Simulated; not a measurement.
# Single-point calculation of C2H4F2Sn

System: C2H4F2Sn.
Method: RKS SVWN5/def2-mTZVPP.

The geometry comes from this level: PBE0-D4/def2-TZVP. Figures and captions count atoms from 1; the log counts them from 0 in places.

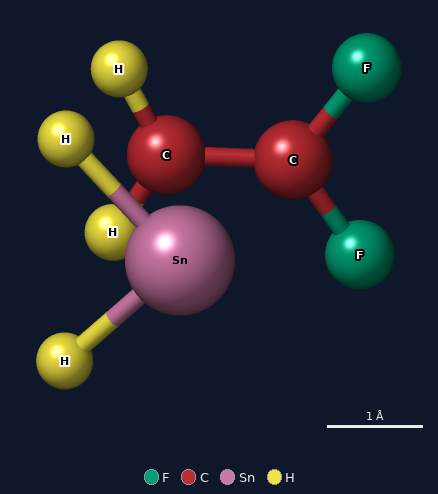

Fig. 1: The input geometry (ball-and-stick view, seen at a tilt). Sticks mark near contacts. Bond lengths as drawn: C–C 1.33 Å, C–F 1.30 Å, C–H 1.08 Å and H–Sn 1.77 Å.

**The input**
```yaml
crystal:
  periodic: [false, false, false]
  atoms:
    - {symbol: F, position_ang: [2.268226, -0.156599, -0.135240]}
    - {symbol: C, position_ang: [1.113926, -0.277750, -0.726928]}
    - {symbol: F, position_ang: [1.084517, -1.359676, -1.452112]}
    - {symbol: C, position_ang: [0.124755, 0.610333, -0.649172]}
    - {symbol: Sn, position_ang: [-0.783446, -0.886705, 1.517184]}
    - {symbol: H, position_ang: [0.270509, 1.519142, -0.086325]}
    - {symbol: H, position_ang: [-0.766180, 0.466214, -1.240309]}
    - {symbol: H, position_ang: [-2.286675, -0.718341, 0.591270]}
    - {symbol: H, position_ang: [-0.937233, 0.757180, 2.164631]}
basis:
  gaussian: {orbitals: def2-mTZVPP, final_grid: {core_spheres: 8, valence_spheres: 7, degree: 23}}
hamiltonian: {xc: {name: SVWN5}}
output: {forces: true}
```

Hardware: 4 threads of Arm Neoverse V1, 23 GiB of memory available, shared host.

Launched with:
```bash
dft run in.yaml --threads 4 --pin off --events-out ev --progress --plain --max-ram 10444MiB
```

**The program's output**
```
Functional definition: SVWN5
  name "SVWN5"
  cite "Dirac, Proc. Camb. Phil. Soc. 26, 376 (1930) doi:10.1017/S0305004100016108"
  cite "Slater, Phys. Rev. 81, 385 (1951) doi:10.1103/PhysRev.81.385"
  cite "Vosko, Wilk & Nusair, Can. J. Phys. 58, 1200 (1980) doi:10.1139/p80-159"
  exchange = slater_x
  correlation = vwn5_c
1281 factors; their error is unknown
mean field evaluation 1: about -13335.1751 eV, gradient 5.8e1 eV
mean field evaluation 2: about -13323.1321 eV, gradient 8.0e1 eV
mean field evaluation 4: about -13342.4719 eV, gradient 8.4e0 eV
mean field evaluation 8: about -13342.5718 eV, gradient 1.9e-1 eV
mean field evaluation 16: about -13342.5516 eV, gradient 5.0e-4 eV
mean field -13342.55163665 eV, -490.3297287406 hartree, gradient 9.5e-6 eV, S^2 0.000000; 0 other end points of the search recorded, 0 dependent functions left out
the calculation of the forces begins
reference -13342.55168354 eV, -490.3297304636 hartree; 28, 28 occupied and 114, 114 virtual orbitals, 1281 factors
Total energy: -13342.55168354 eV, -490.3297304636 hartree
Atom 0 at     2.268226    -0.156599    -0.135240 Å, force     0.133548     0.042428     0.041773 eV/Å
Atom 1 at     1.113926    -0.277750    -0.726928 Å, force    -0.044267    -0.143911     0.170643 eV/Å
Atom 2 at     1.084517    -1.359676    -1.452112 Å, force    -0.001727    -0.097447    -0.108140 eV/Å
Atom 3 at     0.124755     0.610333    -0.649172 Å, force     0.043861    -0.247930     0.185816 eV/Å
Atom 4 at    -0.783446    -0.886705     1.517184 Å, force     0.200223     0.059699    -0.230462 eV/Å
Atom 5 at     0.270509     1.519142    -0.086325 Å, force     0.053521     0.356363     0.207356 eV/Å
Atom 6 at    -0.766180     0.466214    -1.240309 Å, force    -0.344941    -0.042972    -0.233485 eV/Å
Atom 7 at    -2.286675    -0.718341     0.591270 Å, force    -0.019337     0.037943    -0.015439 eV/Å
Atom 8 at    -0.937233     0.757180     2.164631 Å, force    -0.020882     0.035826    -0.018062 eV/Å
Dipole moment:     0.125856     0.225238    -0.311837 e Å
```

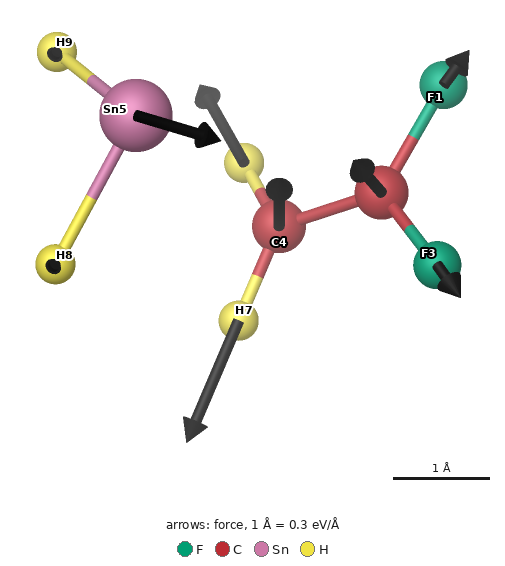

Fig. 2: Forces on the atoms as black arrows (ball-and-stick view, seen at a tilt; atoms are numbered from 1 in the order of the input). The largest act on H6, H7 (0.42 eV/Å); C4 (0.31 eV/Å); Sn5 (0.31 eV/Å); C2 (0.23 eV/Å), among others. The geometry is not a stationary point of this energy.

**Key numbers**

```json
{"quantity": "outcome", "value": "converged"}
{"quantity": "total energy", "value": "−13342.5517 eV"}
{"quantity": "SCF solution under orbital rotations", "value": "stable"}
{"quantity": "largest force (length of the vector)", "value": "0.419 eV/Å"}
{"quantity": "dipole moment", "value": "1.94 D"}
{"quantity": "wall time", "value": "0.75 s (CPU time 2.3 s)"}
{"quantity": "peak memory", "value": "0.16 GiB"}
```
